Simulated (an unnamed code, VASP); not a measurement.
# GaN in two plane-wave programs

Aim: how closely do two programs agree when they are given the same cell, functional and k mesh? The cell is taken from a series of VASP runs on this material, whose earlier steps may have relaxed, scaled or displaced it; both programs get it as it stands. Other levels of theory on this material are compared in a session of their own. Valence electrons are named where the data sets of a main pair hold unlike numbers.

Program: the unnamed code. Level of theory: plane waves, with VASP 6.6.1 beside it; band structure at PBEsol, spin-orbit coupling. Results are calculated unless marked as measured.

### 1. Set-up

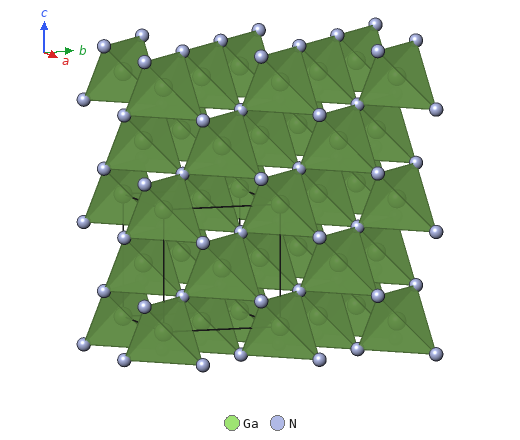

The cell as given, slightly off an axis (gallium green, nitrogen light blue). 1×2×2 cells are drawn. This picture shows the conventional cell, with its axes. Some periodic images of atoms are drawn too.

### 2. VASP: band structure, PBEsol, spin-orbit coupling

The same path points are solved in both programs, so levels can be compared one by one.

Lines of VASP's logs that name or quote its potential files are left out.

File INCAR:

```
SYSTEM = GaN
PREC = Accurate
ENCUT = 520
EDIFF = 1E-06
NELM = 100
ISMEAR = 0
SIGMA = 0.02
LREAL = .FALSE.
ALGO = Normal
GGA = PS
LNONCOLLINEAR = .TRUE.
MAGMOM = 0 0 0 0 0 0
NBANDS = 30
GGA_COMPAT = .FALSE.
LASPH = .TRUE.
LSORBIT = .TRUE.
LORBIT = 11
LWAVE = .FALSE.
LCHARG = .FALSE.
KPAR = 4
ISIF = 2
```

File POSCAR:

```
GaN
1.0
    0.0000000000      2.2535010000      2.2535010000
    2.2535010000      0.0000000000      2.2535010000
    2.2535010000      2.2535010000      0.0000000000
Ga N
1 1
Direct
    0.0000000000      0.0000000000      0.0000000000
    0.2500000000      0.2500000000      0.2500000000
```

File KPOINTS:

```
Automatic mesh
0
Gamma
10 10 10
0 0 0
```

File KPOINTS_OPT:

```
Line mode
16
Line-mode
Reciprocal
  0.00000000   0.00000000   0.00000000 GAMMA
  0.50000000   0.00000000   0.50000000 X

  0.50000000   0.00000000   0.50000000 X
  0.50000000   0.25000000   0.75000000 W

  0.50000000   0.25000000   0.75000000 W
  0.37500000   0.37500000   0.75000000 K

  0.37500000   0.37500000   0.75000000 K
  0.00000000   0.00000000   0.00000000 GAMMA

  0.00000000   0.00000000   0.00000000 GAMMA
  0.50000000   0.50000000   0.50000000 L

  0.50000000   0.50000000   0.50000000 L
  0.62500000   0.25000000   0.62500000 U

  0.62500000   0.25000000   0.62500000 U
  0.50000000   0.25000000   0.75000000 W

  0.50000000   0.25000000   0.75000000 W
  0.50000000   0.50000000   0.50000000 L

  0.50000000   0.50000000   0.50000000 L
  0.37500000   0.37500000   0.75000000 K

  0.62500000   0.25000000   0.62500000 U
  0.50000000   0.00000000   0.50000000 X
```

The projector-augmented-wave data sets are Ga_d and N (PBE family, release 64).

On the command line:

```console
$ mpirun -np 4 vasp_ncl
```

Numbers of over 12 decimals in the logs are rounded to 6 here.

Log:

```text
[banner, memory and clock lines left out]
running    4 mpi-ranks, on    1 nodes
 distrk:  each k-point on    1 cores,    4 groups
 distr:  one band on    1 cores,    1 groups

 POSCAR found type information on POSCAR GaN
 POSCAR found :  2 types and       2 ions
|                                                                             |
|               ----> ADVICE to this user running VASP <----                  |
|                                                                             |
|     You enforced a specific xc type in the INCAR file but a different       |
|     [... a line on the potential file left out ...]
|     I HOPE YOU KNOW WHAT YOU ARE DOING!                                     |
|                                                                             |

 LDA part: xc-table for (Slater+PW92), standard interpolation
 POSCAR, INCAR and KPOINTS ok, starting setup
 FFT: planning ... GRIDC
 FFT: planning ... GRID_SOFT
 FFT: planning ... GRID
 WAVECAR not read
 entering main loop
       N       E                     dE             d eps       ncg     rms          rms(c)
DAV:   1     0.139959279175E+03    0.13996E+03   -0.86735E+03  5412   0.220E+03
DAV:   2     0.421732222207E+01   -0.13574E+03   -0.12532E+03  4574   0.483E+02
DAV:   3    -0.143045278305E+02   -0.18522E+02   -0.18211E+02  4978   0.131E+02
DAV:   4    -0.149207512274E+02   -0.61622E+00   -0.61489E+00  4988   0.262E+01
DAV:   5    -0.149325851509E+02   -0.11834E-01   -0.11833E-01  5144   0.361E+00    0.719E+00
DAV:   6    -0.131352759095E+02    0.17973E+01   -0.31660E+00  7268   0.420E+01    0.236E+00
DAV:   7    -0.131479360027E+02   -0.12660E-01   -0.48183E-01  4770   0.683E+00    0.178E+00
DAV:   8    -0.131382225067E+02    0.97135E-02   -0.82877E-02  6856   0.373E+00    0.108E+00
DAV:   9    -0.131270536583E+02    0.11169E-01   -0.22846E-02  6820   0.326E+00    0.256E-01
DAV:  10    -0.131274855701E+02   -0.43191E-03   -0.28533E-03  5408   0.641E-01    0.182E-01
DAV:  11    -0.131274155147E+02    0.70055E-04   -0.27545E-04  6406   0.485E-01    0.657E-02
DAV:  12    -0.131274168618E+02   -0.13471E-05   -0.47264E-05  4842   0.614E-02    0.548E-02
DAV:  13    -0.131274162803E+02    0.58155E-06   -0.70616E-07  3770   0.888E-03
   1 F= -.13127416E+02 E0= -.13127416E+02  d E =-.225723E-20  mag=     0.0000     0.0000     0.0000
 Start KPOINTS_OPT (optional k-point list driver)
k-point batch [1-73\160]
       N       E                     dE             ncg
DAV:   1     0.484077272207E+04   -0.32888E+05     5328
DAV:   2    -0.481575440740E+04   -0.96565E+04     4588
DAV:   3    -0.611806440041E+04   -0.13023E+04     5096
DAV:   4    -0.616031712490E+04   -0.42253E+02     4878
DAV:   5    -0.616104478764E+04   -0.72766E+00     5204
DAV:   6    -0.616107311286E+04   -0.28325E-01     6156
DAV:   7    -0.616107356845E+04   -0.45559E-03     5454
DAV:   8    -0.616107357195E+04   -0.34997E-05     4140
DAV:   9    -0.616107357229E+04   -0.33371E-06     3152
[...]
k-point batch [147-160\160]
       N       E                     dE             ncg
DAV:   1     0.455231793036E+05   -0.10442E+05     1014
DAV:   2     0.436871746342E+05   -0.18360E+04      876
DAV:   3     0.434406121095E+05   -0.24656E+03      966
DAV:   4     0.434328733346E+05   -0.77388E+01      960
DAV:   5     0.434327513695E+05   -0.12197E+00     1030
DAV:   6     0.434327466735E+05   -0.46960E-02     1194
DAV:   7     0.434327466358E+05   -0.37710E-04     1050
DAV:   8     0.434327466354E+05   -0.36857E-06      846
```

Hardware: 4 MPI ranks of AMD EPYC 7R43 (Zen 3), shared host.

From OUTCAR (step 2):

```text
ion  position               nearest neighbor table
   1  0.000  0.000  0.000-   2 1.95   2 1.95   2 1.95   2 1.95
   2  0.250  0.250  0.250-   1 1.95   1 1.95   1 1.95   1 1.95

  LATTYP: Found a face centered cubic cell.
 ALAT       =     4.5070020000

 Subroutine GETGRP returns: Found 24 space group operations
 (whereof 24 operations were pure point group operations)

The static configuration has the point symmetry T_d .

 Found     73 irreducible k-points:

   k-points           NKPTS =     73   k-points in BZ     NKDIM =     73   number of bands    NBANDS=     30

   dimension x,y,z NGX =    24 NGY =   24 NGZ =   24
   dimension x,y,z NGXF=    48 NGYF=   48 NGZF=   48

   ENCUT  =  520.0 eV  38.22 Ry    6.18 a.u.   5.93  5.93  5.93*2*pi/ulx,y,z

   NELECT =      18.0000    total number of electrons

 k-points in reciprocal lattice and weights: Automatic mesh
   0.00000000  0.00000000  0.00000000       0.001
   0.10000000  0.00000000  0.00000000       0.004
  -0.10000000  0.00000000  0.00000000       0.004
   0.20000000  0.00000000  0.00000000       0.004
  -0.20000000  0.00000000  0.00000000       0.004
   0.30000000  0.00000000  0.00000000       0.004
  -0.30000000  0.00000000  0.00000000       0.004
   0.40000000  0.00000000  0.00000000       0.004
  -0.40000000  0.00000000  0.00000000       0.004
[...]
-0.30000000  0.40000000  0.20000000       0.024
  -0.30000000  0.50000000  0.20000000       0.012

 average (electrostatic) potential at core
       1 -63.3424       2 -62.1826

 E-fermi :   5.2751

 k-point     1 :       0.0000    0.0000    0.0000
  band No.  band energies     occupation
    ...
     14       5.1427      1.00000
     15       5.1537      1.00000
     16       5.1537      1.00000
     17       5.1537      1.00000
     18       5.1537      1.00000
     19       6.8323      0.00000
     20       6.8323      0.00000
     21      15.1278      0.00000
     22      15.1278      0.00000
     23      15.4603      0.00000
    ...

 k-point     2 :       0.1000    0.0000    0.0000
  band No.  band energies     occupation
    ...
     14       4.0400      1.00000
     15       5.0372      1.00000
     16       5.0372      1.00000
     17       5.0432      1.00000
     18       5.0502      1.00000
     19       7.6940      0.00000
     20       7.6940      0.00000
     21      14.8156      0.00000
     22      14.8156      0.00000
     23      15.4364      0.00000
    ...

 k-point     3 :      -0.1000    0.0000    0.0000
  band No.  band energies     occupation
    ...
     14       4.0400      1.00000
     15       5.0372      1.00000
     16       5.0372      1.00000
     17       5.0432      1.00000
     18       5.0502      1.00000
     19       7.6940      0.00000
     20       7.6940      0.00000
     21      14.8156      0.00000
     22      14.8156      0.00000
     23      15.4364      0.00000
    ...

  Total       -0.2171085     -0.2171085     -0.2171085      0.0000000      0.0000000      0.0000000
  in kB      -15.1979212    -15.1979212    -15.1979212      0.0000000      0.0000000      0.0000000
  external PRESSURE =     -15.1979212 kB  Pullay stress =       0.0000000 kB

  energy-cutoff  :      520.00
  volume of cell :       22.89
      direct lattice vectors                 reciprocal lattice vectors
     0.000000000  2.253501000  2.253501000    -0.221876982  0.221876982  0.221876982
     2.253501000  0.000000000  2.253501000     0.221876982 -0.221876982  0.221876982
     2.253501000  2.253501000  0.000000000     0.221876982  0.221876982 -0.221876982

 POSITION                                       TOTAL-FORCE (eV/Angst)
 -----------------------------------------------------------------------------------
      0.00000      0.00000      0.00000        -0.000000      0.000000     -0.000000
      1.12675      1.12675      1.12675         0.000000     -0.000000      0.000000
 -----------------------------------------------------------------------------------
    total drift:                                0.000002      0.000002      0.000002

  FREE ENERGIE OF THE ION-ELECTRON SYSTEM (eV)
  ---------------------------------------------------
  free  energy   TOTEN  =       -13.1274162803 eV

  energy  without entropy=      -13.1274162803  energy(sigma->0) =      -13.12741628

 Spin-Orbit-Coupling matrix elements
 Ion:    1  E_soc:     -0.0108778
 Ion:    2  E_soc:     -0.0000955

 total charge
# of ion       s       p       d       tot
------------------------------------------
    1        0.792   0.904  10.178  11.875
    2        1.218   2.502   0.000   3.720
--------------------------------------------------
tot          2.010   3.406  10.178  15.594

 magnetization (x)
# of ion       s       p       d       tot
------------------------------------------
    1        0.000   0.000   0.000   0.000
    2       -0.000   0.000   0.000  -0.000
--------------------------------------------------
tot         -0.000   0.000   0.000   0.000

 magnetization (y)
# of ion       s       p       d       tot
------------------------------------------
    1        0.000   0.000  -0.000  -0.000
    2        0.000   0.000   0.000   0.000
--------------------------------------------------
tot          0.000   0.000  -0.000  -0.000

 magnetization (z)
# of ion       s       p       d       tot
------------------------------------------
    1       -0.000   0.000   0.000   0.000
    2        0.000  -0.000   0.000  -0.000
--------------------------------------------------
tot          0.000   0.000   0.000   0.000

[... 3 further parts left out ...]
```

The PAW data sets were made with PBE, which is usual practice but a small mismatch for other functionals.

[end of part 1 of 2]

[Lines on the potential files, build, host, timing and source positions are cut from VASP's logs without a mark.]

[Logs are printed without paths, hosts, clocks, repeated set-up lines and the standing remarks that a program may print on its own settings, such as how far it seeks lower states.]

[Hosts, paths, dates, database ids (printed as entryN), source tags and the programs' standing remarks are cut or masked in the printed files.]
